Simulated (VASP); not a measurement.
# Cu2O (Cuprite): structure and properties in VASP, part 5 of 7

What structure and properties does PBEsol give Cu2O (Cuprite), and how near are they to the measured ones? The start is a cell from a database of measured crystal structures.

VASP 6.6.1, plane waves and PAW; the level of theory is named at each step.

So far, least gap on mesh and path (eV): step 5 (bands along the symmetry lines (PBEsol)) 0.549. The relaxed cell has a = 4.233 Å (conventional setting).

### 8. Optical spectrum (PBEsol)

Level of this step: PBEsol; plane waves and PAW (Cu, O) (VASP).

LOPTICS sums transitions from filled to empty bands. The mesh is finer than in the run before. NBANDS is raised for it.

INCAR

```
SYSTEM = Cu2O
PREC = Accurate
ENCUT = 520
EDIFF = 1E-06
NELM = 100
ISMEAR = 0
SIGMA = 0.05
LREAL = .FALSE.
ALGO = Normal
GGA = PS
NBANDS = 76
LASPH = .TRUE.
LORBIT = 11
LWAVE = .FALSE.
LCHARG = .FALSE.
KPAR = 4
LOPTICS = .TRUE.
NEDOS = 1500
CSHIFT = 0.1
```

POSCAR

```
Cu2O
1.0
    4.2328119204      0.0000000000      0.0000000000
    0.0000000000      4.2328119204      0.0000000000
    0.0000000000      0.0000000000      4.2328119204
Cu O
4 2
Direct
    0.2500000000      0.2500000000      0.2500000000
    0.2500000000      0.7500000000      0.7500000000
    0.7500000000      0.7500000000      0.2500000000
    0.7500000000      0.2500000000      0.7500000000
    0.0000000000      0.0000000000      0.0000000000
    0.5000000000      0.5000000000      0.5000000000
```

KPOINTS

```
Automatic mesh
0
Gamma
8 8 8
0 0 0
```

PAW data sets: Cu and O (PBE family, release 64).

Run with:

```
> mpirun -np 4 vasp_std
```

What it wrote:

```text
[... set-up lines as in an earlier step ...]
 entering main loop
       N       E                     dE             d eps       ncg     rms          rms(c)
DAV:   1     0.558338290544E+03    0.55834E+03   -0.18032E+04  6656   0.116E+03
DAV:   2     0.799268835266E+02   -0.47841E+03   -0.40823E+03  5320   0.285E+02
DAV:   3    -0.303468915545E+02   -0.11027E+03   -0.97899E+02  5652   0.119E+02
DAV:   4    -0.362160150349E+02   -0.58691E+01   -0.57895E+01  6224   0.340E+01
DAV:   5    -0.362986829885E+02   -0.82668E-01   -0.82628E-01  6328   0.445E+00    0.194E+01
DAV:   6    -0.341512552466E+02    0.21474E+01   -0.16948E+01  7548   0.712E+01    0.137E+01
DAV:   7    -0.300210879056E+02    0.41302E+01   -0.59422E+00  7328   0.452E+01    0.240E+00
DAV:   8    -0.299934119095E+02    0.27676E-01   -0.31808E-01  7376   0.282E+00    0.150E+00
DAV:   9    -0.299673224855E+02    0.26089E-01   -0.22942E-02  8064   0.172E+00    0.143E-01
DAV:  10    -0.299672635594E+02    0.58926E-04   -0.39972E-03  6936   0.620E-01    0.924E-02
DAV:  11    -0.299672095303E+02    0.54029E-04   -0.50993E-04  6164   0.254E-01    0.308E-02
DAV:  12    -0.299672045025E+02    0.50278E-05   -0.70477E-05  6476   0.824E-02    0.725E-03
DAV:  13    -0.299672048634E+02   -0.36089E-06   -0.66347E-06  6096   0.147E-02
   1 F= -.29967205E+02 E0= -.29967205E+02  d E =-.878665E-11
 optical routines
 imaginary and real dielectric function
 recalculating local potential from charge density
 direction            1
 direction            2
 direction            3
```

It took 20 s on 4 MPI ranks of Intel Xeon 6975P-C (Granite Rapids), shared host; peak memory 1.6 GiB; 71 s of CPU time.

OUTCAR, selected parts (step 8):

```text
   k-points           NKPTS =     35   k-points in BZ     NKDIM =     35   number of bands    NBANDS=     76

   NELECT =      56.0000    total number of electrons

 E-fermi :   5.0277

 k-point     1 :       0.0000    0.0000    0.0000
  band No.  band energies     occupation
    ...
     24       3.2117      2.00000
     25       3.2117      2.00000
     26       4.8230      2.00000
     27       4.8230      2.00000
     28       4.8230      2.00000
     29       5.3720      0.00000
     30       5.9402      0.00000
     31       5.9402      0.00000
     32      12.8440      0.00000
     33      12.8440      0.00000
    ...

  Total        0.0925260      0.0925260      0.0925260      0.0000000      0.0000000      0.0000000
  in kB        1.9547328      1.9547328      1.9547328      0.0000000      0.0000000      0.0000000
  external PRESSURE =       1.9547328 kB  Pullay stress =       0.0000000 kB

 POSITION                                       TOTAL-FORCE (eV/Angst)
 -----------------------------------------------------------------------------------
      1.05820      1.05820      1.05820         0.000000      0.000000     -0.000000
      1.05820      3.17461      3.17461        -0.000000     -0.000000     -0.000000
      3.17461      3.17461      1.05820        -0.000000      0.000000     -0.000000
      3.17461      1.05820      3.17461         0.000000      0.000000      0.000000
      0.00000      0.00000      0.00000        -0.000000     -0.000000     -0.000000
      2.11641      2.11641      2.11641        -0.000000     -0.000000     -0.000000
 -----------------------------------------------------------------------------------
    total drift:                               -0.000000      0.000000      0.000000

  FREE ENERGIE OF THE ION-ELECTRON SYSTEM (eV)
  ---------------------------------------------------
  free  energy   TOTEN  =       -29.9672048634 eV

  energy  without entropy=      -29.9672048634  energy(sigma->0) =      -29.96720486

 plasma frequency squared (from intraband transitions) (eV^2)
  --------------------------------------------------------------------------------------
       0.000      -0.000      -0.000
      -0.000       0.000      -0.000
      -0.000      -0.000       0.000

[... 9 parts as in an earlier step ...]

[... 7 further parts left out ...]
```

With so small a gap the low-energy part of the spectrum hangs on the few k-points near the gap and is not converged. These are independent-particle spectra without excitons or local fields, and fine structure depends on the mesh and on CSHIFT.

This step gave:

```
SCF cycles           : 13
bands                : 76
irreducible k-points : 35
Fermi energy         : 5.028 eV
pressure             : 0.1955 GPa
```

The imaginary dielectric function, xx has structure finer than the step of the table below, so its rows give means over 2 eV, whole bins alone (the curve runs from 0 to 25.0 eV). Peaks (eV: height): 1.4: 4.78, 1.9: 4.43, 3.1: 14.5, 3.6: 12.3.

Imaginary dielectric function, xx against photon energy; means over each step:

| photon energy (eV) | imaginary dielectric function, xx |
| --- | --- |
| 2 | 5.37 |
| 4 | 9.74 |
| 6 | 3.49 |
| 8 | 2.93 |
| 10 | 2.12 |
| 12 | 1.66 |
| 14 | 1.25 |
| 16 | 1.10 |
| 18 | 1.04 |
| 20 | 0.778 |
| 22 | 0.588 |

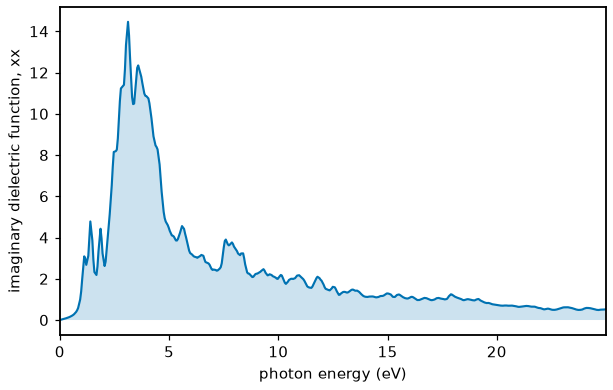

Imaginary dielectric function, xx against photon energy.

Table of real dielectric function, xx by photon energy:

| photon energy (eV) | real dielectric function, xx |
| --- | --- |
| 0.0 | 10.0 |
| 2.5 | 12.6 |
| 5.0 | -1.06 |
| 7.5 | 1.82 |
| 10.0 | 0.379 |
| 12.5 | 0.278 |
| 15.0 | 0.493 |
| 17.5 | 0.535 |
| 20.0 | 0.349 |
| 22.5 | 0.513 |

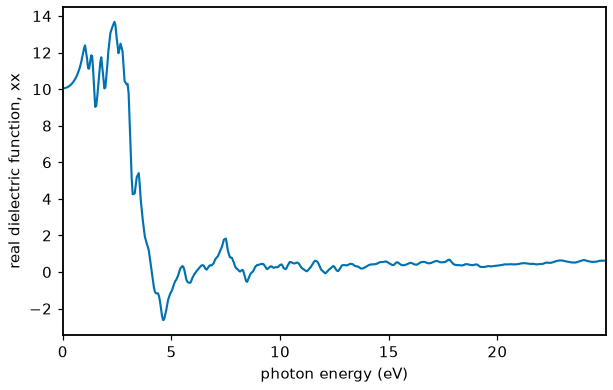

Real dielectric function, xx, plotted against photon energy.

The mean of ε2 over directions passes 5 % of its top at 0.93 eV, against a least direct gap of 0.55 eV on this mesh, so the first direct transitions are weak, forbidden or few.

### 9. Field gradients at the nuclei (PBEsol)

Field gradients probe how far the charge around each nucleus departs from cubic symmetry; LASPH keeps the non-spherical terms inside the spheres.

INCAR

```
SYSTEM = Cu2O
PREC = Accurate
ENCUT = 520
EDIFF = 1E-07
NELM = 100
ISMEAR = 0
SIGMA = 0.05
LREAL = .FALSE.
ALGO = Normal
GGA = PS
NBANDS = 34
LASPH = .TRUE.
LORBIT = 11
LWAVE = .FALSE.
LCHARG = .FALSE.
KPAR = 4
LEFG = .TRUE.
```

POSCAR is that of step 8.

KPOINTS

```
Automatic mesh
0
Gamma
5 5 5
0 0 0
```

Run with:

```
> mpirun -np 4 vasp_std
```

What it wrote:

```text
[... set-up lines as in an earlier step ...]
 entering main loop
       N       E                     dE             d eps       ncg     rms          rms(c)
[... 14 cycles as in an earlier step ...]
DAV:  15    -0.299633281433E+02    0.23457E-06   -0.11330E-06   952   0.160E-02    0.231E-03
DAV:  16    -0.299633281173E+02    0.26000E-07   -0.44733E-07   684   0.512E-03
ion   1
     0.0000000   -11.6097065   -11.6097065    -0.0000000   -11.6097065    -0.0000000
     0.0000464   -11.6097063   -11.6097063    -0.0000000   -11.6097063    -0.0000000
     0.0000639   -11.6097062   -11.6097062    -0.0000000   -11.6097062    -0.0000000
     0.0000880   -11.6097059   -11.6097059    -0.0000000   -11.6097059    -0.0000000
     0.0001211   -11.6097054   -11.6097054    -0.0000000   -11.6097054    -0.0000000

     0.0000000    35.2686817    35.2686817    -0.0000000    35.2686817    -0.0000000
     0.0000464    35.2655863    35.2655863    -0.0000000    35.2655863    -0.0000000
     0.0000639    35.2637157    35.2637157    -0.0000000    35.2637157    -0.0000000
     0.0000880    35.2606021    35.2606021    -0.0000000    35.2606021    -0.0000000
     0.0001211    35.2554456    35.2554456    -0.0000000    35.2554456    -0.0000000

ion   2
     0.0000000    11.6097065   -11.6097065    -0.0000000    11.6097065     0.0000000
     0.0000464    11.6097063   -11.6097063    -0.0000000    11.6097063     0.0000000
     0.0000639    11.6097062   -11.6097062    -0.0000000    11.6097062     0.0000000
     0.0000880    11.6097059   -11.6097059    -0.0000000    11.6097059     0.0000000
     0.0001211    11.6097054   -11.6097054    -0.0000000    11.6097054     0.0000000

     0.0000000   -35.2686817    35.2686817    -0.0000000   -35.2686817     0.0000000
     0.0000464   -35.2655863    35.2655863    -0.0000000   -35.2655863     0.0000000
     0.0000639   -35.2637157    35.2637157    -0.0000000   -35.2637157     0.0000000
     0.0000880   -35.2606021    35.2606021    -0.0000000   -35.2606021     0.0000000
     0.0001211   -35.2554456    35.2554456    -0.0000000   -35.2554456     0.0000000

ion   3
     0.0000000   -11.6097065    11.6097065    -0.0000000    11.6097065    -0.0000000
     0.0000464   -11.6097063    11.6097063    -0.0000000    11.6097063    -0.0000000
     0.0000639   -11.6097062    11.6097062    -0.0000000    11.6097062    -0.0000000
     0.0000880   -11.6097059    11.6097059    -0.0000000    11.6097059    -0.0000000
     0.0001211   -11.6097054    11.6097054    -0.0000000    11.6097054    -0.0000000

     0.0000000    35.2686817   -35.2686817    -0.0000000   -35.2686817    -0.0000000
     0.0000464    35.2655863   -35.2655863    -0.0000000   -35.2655863    -0.0000000
     0.0000639    35.2637157   -35.2637157    -0.0000000   -35.2637157    -0.0000000
     0.0000880    35.2606021   -35.2606021    -0.0000000   -35.2606021    -0.0000000
     0.0001211    35.2554456   -35.2554456    -0.0000000   -35.2554456    -0.0000000

ion   4
     0.0000000    11.6097065    11.6097065    -0.0000000   -11.6097065     0.0000000
     0.0000464    11.6097063    11.6097063    -0.0000000   -11.6097063     0.0000000
     0.0000639    11.6097062    11.6097062    -0.0000000   -11.6097062     0.0000000
     0.0000880    11.6097059    11.6097059    -0.0000000   -11.6097059     0.0000000
     0.0001211    11.6097054    11.6097054    -0.0000000   -11.6097054     0.0000000

     0.0000000   -35.2686817   -35.2686817    -0.0000000    35.2686817     0.0000000
     0.0000464   -35.2655863   -35.2655863    -0.0000000    35.2655863     0.0000000
     0.0000639   -35.2637157   -35.2637157    -0.0000000    35.2637157     0.0000000
     0.0000880   -35.2606021   -35.2606021    -0.0000000    35.2606021     0.0000000
     0.0001211   -35.2554456   -35.2554456    -0.0000000    35.2554456     0.0000000

ion   5
     0.0000000    -0.0000000     0.0000000    -0.0000000     0.0000000     0.0000000
     0.0000293    -0.0000000     0.0000000    -0.0000000     0.0000000     0.0000000
     0.0000403    -0.0000000     0.0000000    -0.0000000     0.0000000     0.0000000
     0.0000555    -0.0000000     0.0000000    -0.0000000     0.0000000     0.0000000
     0.0000765    -0.0000000     0.0000000    -0.0000000     0.0000000     0.0000000

     0.0000000    -0.0000000     0.0000000    -0.0000000     0.0000000     0.0000000
     0.0000293    -0.0000000     0.0000000    -0.0000000     0.0000000     0.0000000
     0.0000403    -0.0000000     0.0000000    -0.0000000     0.0000000     0.0000000
     0.0000555    -0.0000000     0.0000000    -0.0000000     0.0000000     0.0000000
     0.0000765    -0.0000000     0.0000000    -0.0000000     0.0000000     0.0000000

ion   6
     0.0000000    -0.0000000     0.0000000    -0.0000000     0.0000000    -0.0000000
     0.0000293    -0.0000000     0.0000000    -0.0000000     0.0000000    -0.0000000
     0.0000403    -0.0000000     0.0000000    -0.0000000     0.0000000    -0.0000000
     0.0000555    -0.0000000     0.0000000    -0.0000000     0.0000000    -0.0000000
     0.0000765    -0.0000000     0.0000000    -0.0000000     0.0000000    -0.0000000

     0.0000000    -0.0000000     0.0000000    -0.0000000     0.0000000    -0.0000000
     0.0000293    -0.0000000     0.0000000    -0.0000000     0.0000000    -0.0000000
     0.0000403    -0.0000000     0.0000000    -0.0000000     0.0000000    -0.0000000
     0.0000555    -0.0000000     0.0000000    -0.0000000     0.0000000    -0.0000000
     0.0000765    -0.0000000     0.0000000    -0.0000000     0.0000000    -0.0000000

   1 F= -.29963328E+02 E0= -.29963328E+02  d E =-.381900E-11
```

Elapsed: 7.2 s, on 4 MPI ranks; peak memory 0.7 GiB; 19 s of CPU time.

OUTCAR, selected parts (step 9):

```text
   NELECT =      56.0000    total number of electrons

 E-fermi :   5.0445

 k-point     1 :       0.0000    0.0000    0.0000
  band No.  band energies     occupation
    ...
     24       3.2144      2.00000
     25       3.2144      2.00000
     26       4.8266      2.00000
     27       4.8266      2.00000
     28       4.8266      2.00000
     29       5.3756      0.00000
     30       5.9402      0.00000
     31       5.9402      0.00000
     32      12.8456      0.00000
     33      12.8456      0.00000
    ...

  Total       -0.0231826     -0.0231826     -0.0231826      0.0000000      0.0000000     -0.0000000
  in kB       -0.4897636     -0.4897636     -0.4897636      0.0000000      0.0000000     -0.0000000
  external PRESSURE =      -0.4897636 kB  Pullay stress =       0.0000000 kB

 POSITION                                       TOTAL-FORCE (eV/Angst)
 -----------------------------------------------------------------------------------
      1.05820      1.05820      1.05820        -0.000000     -0.000000      0.000000
      1.05820      3.17461      3.17461         0.000000     -0.000000      0.000000
      3.17461      3.17461      1.05820        -0.000000      0.000000      0.000000
      3.17461      1.05820      3.17461         0.000000      0.000000     -0.000000
      0.00000      0.00000      0.00000        -0.000000     -0.000000     -0.000000
      2.11641      2.11641      2.11641        -0.000000     -0.000000     -0.000000
 -----------------------------------------------------------------------------------
    total drift:                               -0.000000      0.000000      0.000000

  FREE ENERGIE OF THE ION-ELECTRON SYSTEM (eV)
  ---------------------------------------------------
  free  energy   TOTEN  =       -29.9633281173 eV

  energy  without entropy=      -29.9633281172  energy(sigma->0) =      -29.96332812

 Electric field gradients after diagonalization (V/A^2)
 (convention: |V_zz| > |V_xx| > |V_yy|)
----------------------------------------------------------------------
 ion       V_xx      V_yy      V_zz     asymmetry (V_yy - V_xx)/ V_zz
----------------------------------------------------------------------
   1      36.849    36.849   -73.698       0.000
   2      36.849    36.849   -73.698       0.000
   3      36.849    36.849   -73.698       0.000
   4      36.849    36.849   -73.698       0.000
   5      -0.000    -0.000    -0.000      -0.058
   6      -0.000    -0.000    -0.000      -0.403
----------------------------------------------------------------------

[... 10 parts as in an earlier step ...]

[... 7 further parts left out ...]
```

This step gave:

| Quantity | Value |
| --- | --- |
| SCF cycles | 16 |
| bands | 34 |
| irreducible k-points | 10 |
| free energy (TOTEN) | -29.96 eV |
| Fermi energy | 5.045 eV |
| pressure | -0.04898 GPa |

Electric field gradients, by row:

| atom | Vxx (V/Å²) | Vyy (V/Å²) | Vzz (V/Å²) | asymmetry |
| --- | --- | --- | --- | --- |
| Cu1 | 36.85 | 36.85 | -73.7 | 0 |
| Cu2 | 36.85 | 36.85 | -73.7 | 0 |
| Cu3 | 36.85 | 36.85 | -73.7 | 0 |
| Cu4 | 36.85 | 36.85 | -73.7 | 0 |
| O5 | 0 | 0 | 0 | - |
| O6 | 0 | 0 | 0 | - |

The largest gradient, -73.70 V/Å², sits on Cu1 and like sites; times the quadrupole moment of a nucleus that has one, it gives the coupling that NMR and NQR see.

### 10. Core levels (PBEsol)

Core levels shift with the potential at each site, so they tell like atoms on unlike sites apart.

INCAR: that of step 9 with these lines changed.

```diff
@@ -3,3 +3,3 @@
 ENCUT = 520
-EDIFF = 1E-07
+EDIFF = 1E-06
 NELM = 100
@@ -16,2 +16,2 @@
 KPAR = 4
-LEFG = .TRUE.
+ICORELEVEL = 1
```

POSCAR is that of step 9.

KPOINTS is that of step 9.

Run with:

```
> mpirun -np 4 vasp_std
```

What it wrote:

```text
[... set-up lines as in an earlier step ...]
 entering main loop
       N       E                     dE             d eps       ncg     rms          rms(c)
[... 15 cycles as in an earlier step ...]
   1 F= -.29963328E+02 E0= -.29963328E+02  d E =-.374089E-11
```

It took 7 s on 4 MPI ranks; peak memory 0.7 GiB.

From OUTCAR (step 10):

```text
   NELECT =      56.0000    total number of electrons

 the core state eigenenergies are
   1-  1s  -8843.3888  2s  -1055.6655  2p   -910.1280  3s   -107.3971  3p    -64.7748

   2-  1s  -8843.3888  2s  -1055.6655  2p   -910.1280  3s   -107.3971  3p    -64.7748

   3-  1s  -8843.3888  2s  -1055.6655  2p   -910.1280  3s   -107.3971  3p    -64.7748

   4-  1s  -8843.3888  2s  -1055.6655  2p   -910.1280  3s   -107.3971  3p    -64.7748

   5-  1s   -502.8872
   6-  1s   -502.8872

 E-fermi :   5.0447

[... 20 parts as in an earlier step ...]

[... 1 further part left out ...]
```

These are scalar-relativistic Kohn-Sham levels of the ground state, with no core hole, so they are not binding energies.

Numbers from this step:

- SCF cycles: 15
- pressure: -0.07354 GPa
- gap on the k-mesh: 0.5491 eV
- least direct gap on the k-mesh: 0.5491 eV

Kohn-Sham core levels. Core levels, by row:

| atom | shell | level below the valence-band top (eV) |
| --- | --- | --- |
| Cu1 | 1s | 8848 |
| Cu1 | 2s | 1060 |
| Cu1 | 2p | 915 |
| Cu1 | 3s | 112.2 |
| Cu1 | 3p | 69.6 |
| Cu2 | 1s | 8848 |
| Cu2 | 2s | 1060 |
| Cu2 | 2p | 915 |
| Cu2 | 3s | 112.2 |
| Cu2 | 3p | 69.6 |
| Cu3 | 1s | 8848 |
| Cu3 | 2s | 1060 |
| Cu3 | 2p | 915 |
| Cu3 | 3s | 112.2 |
| Cu3 | 3p | 69.6 |
| Cu4 | 1s | 8848 |
| Cu4 | 2s | 1060 |
| Cu4 | 2p | 915 |
| Cu4 | 3s | 112.2 |
| Cu4 | 3p | 69.6 |
| O5 | 1s | 507.7 |
| O6 | 1s | 507.7 |

Atoms of one element give levels within 0.1 eV of each other.

(Continued in part 6 of 7.)

[Lines on the potential files, build, host, timing and source positions are cut from VASP's logs without a mark.]

[Logs are printed without paths, hosts, clocks, repeated set-up lines and the standing remarks that a program may print on its own settings, such as how far it seeks lower states.]

[Hosts, paths, dates, database ids (printed as entryN), source tags and the programs' standing remarks are cut or masked in the printed files.]

[A measured line is paired with the nearest computed mode of its activity, which favours agreement.]

[In band tables of VASP the shares of atoms and orbitals are scaled to a sum of 1 inside the atoms' spheres.]
